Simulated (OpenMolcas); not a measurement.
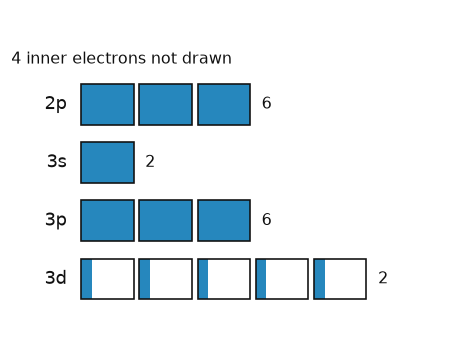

Figure 1. The outer shells of the leading configuration of the lowest level: a box for each of the 2l + 1 orbitals, shaded by the share of the shell that is filled, with the electron count at the right.

## Run report: Cr⁴⁺, multiconfigurational calculation

System: Cr⁴⁺, among 6 point charges of −2.2 e at 1.8 Å, octahedron (Oh), whose field is part of the energies.
Method: state-averaged CASSCF, active space 2 electrons in the shell 3d, basis ANO-RCC-VTZP, DKH2 scalar Hamiltonian, spin-orbit coupling by RASSI with atomic mean-field integrals (OpenMolcas).

## Input file
```
&GATEWAY
Coord
1

Cr 0.0 0.0 0.0
Basis=ANO-RCC-VTZP
Group=XYZ
NoMove
AngMom=0.0 0.0 0.0
AMFI
XField
3 Angstrom 0
1.800000 0.000000 0.000000 -2.200000
0.000000 1.800000 0.000000 -2.200000
0.000000 0.000000 1.800000 -2.200000
&SEWARD
&RASSCF
FileOrb=start.orb
Symmetry=1
Spin=3
nActEl=2 0 0
Inactive=3 6
Ras2=5 0
CIRoot=10 10 1
SDav=10
CIMx=300
Iter=120 100
PrWF=0.3
OrbListing=Nothing
MaxOrb=0
>>> COPY $Project.JobIph JOB001
&RASSCF
FileOrb=start.orb
Symmetry=1
Spin=1
nActEl=2 0 0
Inactive=3 6
Ras2=5 0
CIRoot=15 15 1
SDav=15
CIMx=300
Iter=120 100
PrWF=0.3
OrbListing=Nothing
MaxOrb=0
>>> COPY $Project.JobIph JOB002
&RASSI
NrOfJobIphs=2 10 15
1 2 3 4 5 6 7 8 9 10
1 2 3 4 5 6 7 8 9 10 11 12 13 14 15
IphNames
JOB001
JOB002
EJob
SpinOrbit
DIPRint=1.0
SOCoupling=1000.0
Subsets=2
Property=9
'ANGMOM' 1 'ANGMOM' 2 'ANGMOM' 3 'MLTPL  1' 1 'MLTPL  1' 2 'MLTPL  1' 3
'AMFI' 1 'AMFI' 2 'AMFI' 3
SOProperty=3
'ANGMOM' 1 'ANGMOM' 2 'ANGMOM' 3
```

The file start.orb holds starting orbitals from an earlier step. A driver script formed the levels outside the program, from RASSI's spin-orbit matrix and the active-space energies, averaged over the components of each term or state.

Hardware: 1 thread of Arm Neoverse V1, 24 GiB of memory available, shared host.

Command:
```bash
OMP_NUM_THREADS=1 MOLCAS_MEM=1689 MOLCAS_PROJECT=a pymolcas a.inp > a.log  # once for each step of the input, in one work folder
```

## The program's output (extracts)
```
--- SEWARD ---
Basis set label: CR.ANO-RCC...6S5P3D2F1G.

      Electronic valence basis set:
      ------------------
      Associated Effective Charge  24.000000 au
      Associated Actual Charge     24.000000 au
      Nuclear Model: Point charge

      Shell  nPrim  nBasis  Cartesian Spherical Contaminant
         s      21       6        X
         p      15       5        X
         d      10       3                 X
         f       6       2                 X
         g       4       1                 X
                  Relativistic Douglas-Kroll-Hess integrals:
                    - DKH order of Hamiltonian: 2
                    - DKH order of Properties : 0
                  Atomic mean-field integrals
--- RASSCF ---
Wave function specifications:
      -----------------------------

      Number of closed shell electrons          18
      Number of electrons in active shells       2
      Max number of holes in RAS1 space          0
      Max nr of electrons in RAS3 space          0
      Number of inactive orbitals                9
      Number of active orbitals                  5
      Number of secondary orbitals              45
      Spin quantum number                      1.0
      State symmetry                             1
Orbital specifications:
      -----------------------

      Symmetry species                           1   2
                                                ag  au
      Frozen orbitals                            0   0
      Inactive orbitals                          3   6
      Active orbitals                            5   0
      RAS1 orbitals                              0   0
      RAS2 orbitals                              5   0
      RAS3 orbitals                              0   0
      Secondary orbitals                        22  23
      Deleted orbitals                           0   0
      Number of basis functions                 30  29
      Number of CSFs                            10
      Number of root(s) required                10
      Iter CI   SX   CI       RASSCF       Energy    max ROT     max BLB   max BLB  Level Ln srch  Step   QN
          iter iter root      energy       change     param      element    value   shift minimum  type update
 Nr of preliminary CI iterations:   1
      Total energies have been shifted. Add                -1000.00 au
        1   1   10    0   -61.06789333    0.00E+00  -3.05E-01*   4  10 2 -5.96E-01*  0.03   0.00    SX    NO
        2   1   10    0   -61.48896823   -4.21E-01*  2.52E-02    6  12 2  1.71E-01*  0.30   0.00    SX    NO
        3   1    9    0   -61.50489604   -1.59E-02*  1.14E-02    6  12 2 -2.77E-02*  0.23   0.00    SX    NO
        4   1    9    0   -61.50567182   -7.76E-04*  3.55E-03    5  11 2  9.66E-03*  0.24   0.00    SX    NO
        5   1    8    0   -61.50572708   -5.53E-05*  9.96E-04    4  10 2 -2.25E-03*  0.24   0.79    QN   YES
        6   1    6    0   -61.50573169   -4.61E-06* -3.74E-05    3  10 1  5.65E-05   0.24   1.01    QN   YES
        7   1    5    0   -61.50573169   -6.41E-09  -8.13E-06    3  10 1  1.77E-05   0.24   1.04    QN   YES
      Convergence after  7 iterations
        8   1    5    0   -61.50573169   -2.00E-10  -8.13E-06    6  15 2  6.49E-07   0.24   1.04    QN   YES
      Natural orbitals and occupation numbers for root  1
      sym 1:   0.946576   0.946576  -0.000000   0.053424   0.053424
      Natural orbitals and occupation numbers for root  2
      sym 1:   0.946639   0.053361   0.053361   0.946639  -0.000000
      Natural orbitals and occupation numbers for root  3
      sym 1:   0.125502   0.874498  -0.000000   0.874498   0.125502
::    RASSCF root number  1 Total energy:  -1061.54782942
::    RASSCF root number  2 Total energy:  -1061.54782942
::    RASSCF root number  3 Total energy:  -1061.54782942
::    RASSCF root number  4 Total energy:  -1061.52654678
::    RASSCF root number  5 Total energy:  -1061.52654678
::    RASSCF root number  6 Total energy:  -1061.52654678
::    RASSCF root number  7 Total energy:  -1061.50092209
::    RASSCF root number  8 Total energy:  -1061.44442208
::    RASSCF root number  9 Total energy:  -1061.44442208
::    RASSCF root number 10 Total energy:  -1061.44442208
--- RASSCF ---
Wave function specifications:
      -----------------------------

      Number of closed shell electrons          18
      Number of electrons in active shells       2
      Max number of holes in RAS1 space          0
      Max nr of electrons in RAS3 space          0
      Number of inactive orbitals                9
      Number of active orbitals                  5
      Number of secondary orbitals              45
      Spin quantum number                      0.0
      State symmetry                             1
Orbital specifications:
      -----------------------

      Symmetry species                           1   2
                                                ag  au
      Frozen orbitals                            0   0
      Inactive orbitals                          3   6
      Active orbitals                            5   0
      RAS1 orbitals                              0   0
      RAS2 orbitals                              5   0
      RAS3 orbitals                              0   0
      Secondary orbitals                        22  23
      Deleted orbitals                           0   0
      Number of basis functions                 30  29
      Number of CSFs                            15
      Number of root(s) required                15
      Iter CI   SX   CI       RASSCF       Energy    max ROT     max BLB   max BLB  Level Ln srch  Step   QN
          iter iter root      energy       change     param      element    value   shift minimum  type update
 Nr of preliminary CI iterations:   1
      Total energies have been shifted. Add                -1000.00 au
        1   1    8    0   -61.42154271    0.00E+00  -1.58E-02    5  13 1 -7.62E-03*  0.24   0.00    SX    NO
        2   1    9    0   -61.42208270   -5.40E-04* -2.10E-03    6  12 2 -7.02E-03*  0.23   0.00    SX    NO
        3   1    7    0   -61.42210938   -2.67E-05*  8.87E-04    6  12 2  8.45E-04*  0.23   0.00    SX    NO
        4   1    7    0   -61.42211111   -1.73E-06* -1.77E-04    6  12 2 -4.73E-04*  0.23   0.00    SX    NO
        5   1    6    0   -61.42211124   -1.27E-07* -4.79E-05    6  12 2  9.56E-05   0.23   0.80    QN   YES
        6   1    5    0   -61.42211125   -1.08E-08* -2.71E-06    3  10 1 -6.04E-06   0.23   1.03    QN   YES
        7   1    3    0   -61.42211125   -5.73E-11  -2.15E-07    3  10 1 -1.21E-06   0.23   1.15    QN   YES
      Convergence after  7 iterations
        8   1    3    0   -61.42211125   -4.55E-13  -2.15E-07    3  11 1 -4.65E-08   0.23   1.15    QN   YES
      Natural orbitals and occupation numbers for root  1
      sym 1:   0.945296   0.609112   0.010405   0.087513   0.347673
      Natural orbitals and occupation numbers for root  2
      sym 1:   0.870055   0.147661   0.001609   0.724897   0.255777
      Natural orbitals and occupation numbers for root  3
      sym 1:   0.269802   0.815568   0.000459   0.718378   0.195793
::    RASSCF root number  1 Total energy:  -1061.46963794
::    RASSCF root number  2 Total energy:  -1061.46963794
::    RASSCF root number  3 Total energy:  -1061.46963794
::    RASSCF root number  4 Total energy:  -1061.46562094
::    RASSCF root number  5 Total energy:  -1061.46562094
::    RASSCF root number  6 Total energy:  -1061.42509019
::    RASSCF root number  7 Total energy:  -1061.42509019
::    RASSCF root number  8 Total energy:  -1061.42509019
::    RASSCF root number  9 Total energy:  -1061.41470942
::    RASSCF root number 10 Total energy:  -1061.41470942
::    RASSCF root number 11 Total energy:  -1061.41470942
::    RASSCF root number 12 Total energy:  -1061.41420887
::    RASSCF root number 13 Total energy:  -1061.40336369
::    RASSCF root number 14 Total energy:  -1061.40336369
::    RASSCF root number 15 Total energy:  -1061.25117795
--- RASSI ---
SPIN-FREE ENERGIES:
  (Shifted by EMIN (a.u.) =      -1061.5478294155)

 SF State       Relative EMIN(au)   Rel lowest level(eV)    D:o, cm**(-1)      L_eff

     1             0.0000000000        0.0000000000              0.0000         3.0
     2             0.0000000000        0.0000000000              0.0000         3.0
     3             0.0000000000        0.0000000000              0.0000         3.0
     4             0.0212826312        0.5791298990           4670.9976         3.0
     5             0.0212826312        0.5791298990           4670.9976         3.0
     6             0.0212826312        0.5791298990           4670.9976         3.0
     7             0.0469073300        1.2764134732          10294.9690         3.0
    11             0.0781914727        2.1276983657          17161.0447         2.3
    12             0.0781914727        2.1276983657          17161.0447         2.3
    13             0.0781914727        2.1276983657          17161.0447         2.3
    14             0.0822084746        2.2370065546          18042.6747         2.6
    15             0.0822084746        2.2370065546          18042.6747         2.6
    10             0.1034073368        2.8138569825          22695.2871         1.0
     8             0.1034073368        2.8138569825          22695.2871         1.0
     9             0.1034073368        2.8138569825          22695.2871         1.0
    16             0.1227392213        3.3399043573          26938.1453         3.8
    17             0.1227392213        3.3399043573          26938.1453         3.8
    18             0.1227392213        3.3399043573          26938.1453         3.8
    19             0.1331200000        3.6223797366          29216.4629         4.0
    20             0.1331200000        3.6223797366          29216.4629         4.0
    21             0.1331200000        3.6223797366          29216.4629         4.0
    22             0.1336205459        3.6360002861          29326.3201         3.9
    23             0.1444657225        3.9311125739          31706.5612         3.6
    24             0.1444657225        3.9311125739          31706.5612         3.6
    25             0.2966514608        8.0722974790          65107.4700         0.4
     Dipole printing threshold changed to   1.00000000E+00
Eigenvalues of complex Hamiltonian:
   -----------------------------------
  (Shifted by EMIN (a.u.) =      -1061.5478294155)

 SO State       Relative EMIN(au)   Rel lowest level(eV)    D:o, cm**(-1)     J-value

     1            -0.0013906991        0.0000000000              0.0000         2.2
     2            -0.0013906991        0.0000000000              0.0000         1.9
     3            -0.0012034393        0.0050955988             41.0988         2.2
     4            -0.0012034393        0.0050955988             41.0988         2.2
     5            -0.0012034393        0.0050955988             41.0988         2.1
     6             0.0009757033        0.0643930907            519.3653         3.1
     7             0.0009757033        0.0643930907            519.3653         3.1
     8             0.0009757033        0.0643930907            519.3653         2.3
     9             0.0021485041        0.0963066248            776.7653         3.2
    10             0.0205546303        0.5971628362           4816.4431         2.4
    11             0.0207854712        0.6034443373           4867.1068         2.5
    12             0.0207854712        0.6034443373           4867.1068         2.4
    13             0.0207854712        0.6034443373           4867.1068         2.4
    14             0.0217363877        0.6293200934           5075.8089         2.5
    15             0.0217363877        0.6293200934           5075.8089         2.9
    16             0.0217363877        0.6293200934           5075.8089         2.9
    17             0.0218850126        0.6333643806           5108.4282         2.6
    18             0.0218850126        0.6333643807           5108.4282         3.1
    19             0.0470416898        1.3179124425          10629.6807         2.6
    20             0.0470416898        1.3179124425          10629.6807         2.8
    21             0.0470416898        1.3179124425          10629.6807         2.6
    22             0.0781410479        2.1641690859          17455.2009         1.5
    23             0.0781410479        2.1641690859          17455.2009         1.9
    24             0.0781410479        2.1641690859          17455.2009         1.9
    25             0.0820627590        2.2708842833          18315.9170         1.9
    26             0.0820627590        2.2708842833          18315.9170         2.2
    27             0.1018992608        2.8106629944          22669.5259         0.1
    28             0.1026882531        2.8321325680          22842.6897         1.0
    29             0.1026882531        2.8321325680          22842.6897         0.7
    30             0.1026882531        2.8321325680          22842.6897         0.7
    31             0.1042483457        2.8745848509          23185.0904         1.0
    32             0.1042483457        2.8745848509          23185.0904         1.8
    33             0.1042483457        2.8745848509          23185.0904         1.8
    34             0.1042911663        2.8757500592          23194.4885         1.4
    35             0.1042911663        2.8757500592          23194.4885         1.8
    36             0.1227868758        3.3790439539          27253.8275         3.2
    37             0.1227868758        3.3790439539          27253.8275         2.9
    38             0.1227868758        3.3790439539          27253.8275         3.0
    39             0.1331376248        3.6607021831          29525.5543         3.8
    40             0.1331376248        3.6607021831          29525.5543         3.8
    41             0.1331376248        3.6607021831          29525.5543         1.6
Weights of the five most important spin-orbit-free states for each spin-orbit state.

 SO State  Total energy (au)           Spin-free states, spin, and weights
 -------------------------------------------------------------------------------------------------------
    1        -0.001391       3 1.0  0.6569    2 1.0  0.1660    1 1.0  0.1651    5 1.0  0.0057    6 1.0  0.0055
    2        -0.001391       1 1.0  0.4935    2 1.0  0.4927    4 1.0  0.0074    6 1.0  0.0021    5 1.0  0.0020
    3        -0.001203       1 1.0  0.4939    3 1.0  0.4854    2 1.0  0.0160    4 1.0  0.0021    6 1.0  0.0018
    4        -0.001203       3 1.0  0.4961    2 1.0  0.4939    1 1.0  0.0053    4 1.0  0.0021    5 1.0  0.0018
    5        -0.001203       1 1.0  0.4961    2 1.0  0.4854    3 1.0  0.0138    5 1.0  0.0021    6 1.0  0.0021
    6         0.000976       3 1.0  0.4974    2 1.0  0.2900    1 1.0  0.2078    4 1.0  0.0023    5 1.0  0.0013
    7         0.000976       3 1.0  0.4973    1 1.0  0.2900    2 1.0  0.2080    4 1.0  0.0023    6 1.0  0.0014
    8         0.000976       1 1.0  0.4975    2 1.0  0.4972    5 1.0  0.0023    6 1.0  0.0022    3 1.0  0.0005
    9         0.002149       2 1.0  0.3333    1 1.0  0.3333    3 1.0  0.3333   22 0.0  0.0001    9 1.0  0.0000
   10         0.020555       4 1.0  0.3333    6 1.0  0.3333    5 1.0  0.3333    7 1.0  0.0000    3 1.0  0.0000
   11         0.020785       5 1.0  0.4926    6 1.0  0.4894    7 1.0  0.0065    4 1.0  0.0062    2 1.0  0.0022
   12         0.020785       4 1.0  0.4925    6 1.0  0.4903    7 1.0  0.0065    5 1.0  0.0053    3 1.0  0.0022
```

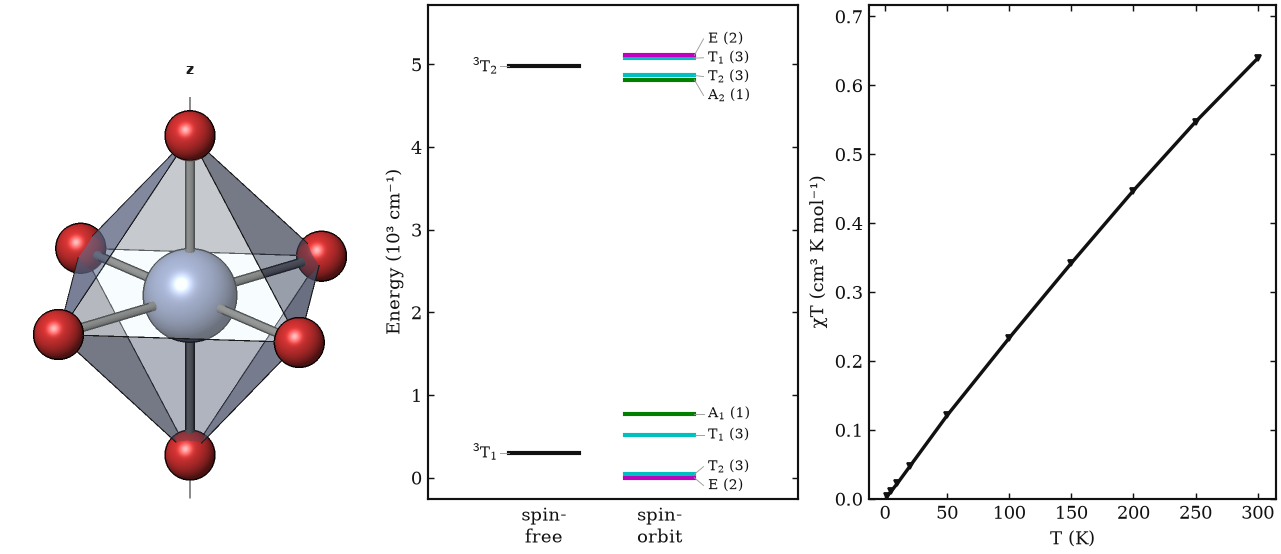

Figure 2. Cr⁴⁺ (3d²) among 6 point charges of −2.2 e at 1.8 Å, arranged as: octahedron (Oh), with its levels and susceptibility. Labels give the representation in O, Td, D4 or D3 as the site allows (double group for half-integer spin) where it could be assigned and, in brackets, the degeneracy; spin-free states, where drawn, share the zero of the spin-orbit levels. Powder susceptibility by Van Vleck's formula. The ground level is E, doubly degenerate, 100 % from states of spin multiplicity 3. Its principal g values are all close to zero. The next level lies at 41 cm⁻¹ (T₂). The lowest spin-free state is ³T₁, from the free-ion F term; of the same spin there follows at 4,670 cm⁻¹ (³T₂) above it. A ligand-field fit to the spin-free states gives |10Dq| = 5,700 cm⁻¹, B = 1,260 and C = 4,720 cm⁻¹ (rms misfit 80 cm⁻¹). χT is close to 0 cm³ K mol⁻¹ at 2 K and 0.639 at 300 K, an effective moment of 2.26 μB.

## Summary

| quantity | value |
| --- | --- |
| outcome | converged |
| energy of the lowest spin-free term | −1061.54783 hartree |
| energy of the lowest spin-orbit level | −1061.54922 hartree |
| largest spread among components of a term | 0.0 cm⁻¹ |
| wall time | 5.6 s |

## Remarks

Without dynamic correlation the splittings between terms come out too large, often by 20 to 50 %. Limits: point charges lack covalency, field too small at true ligand charges.
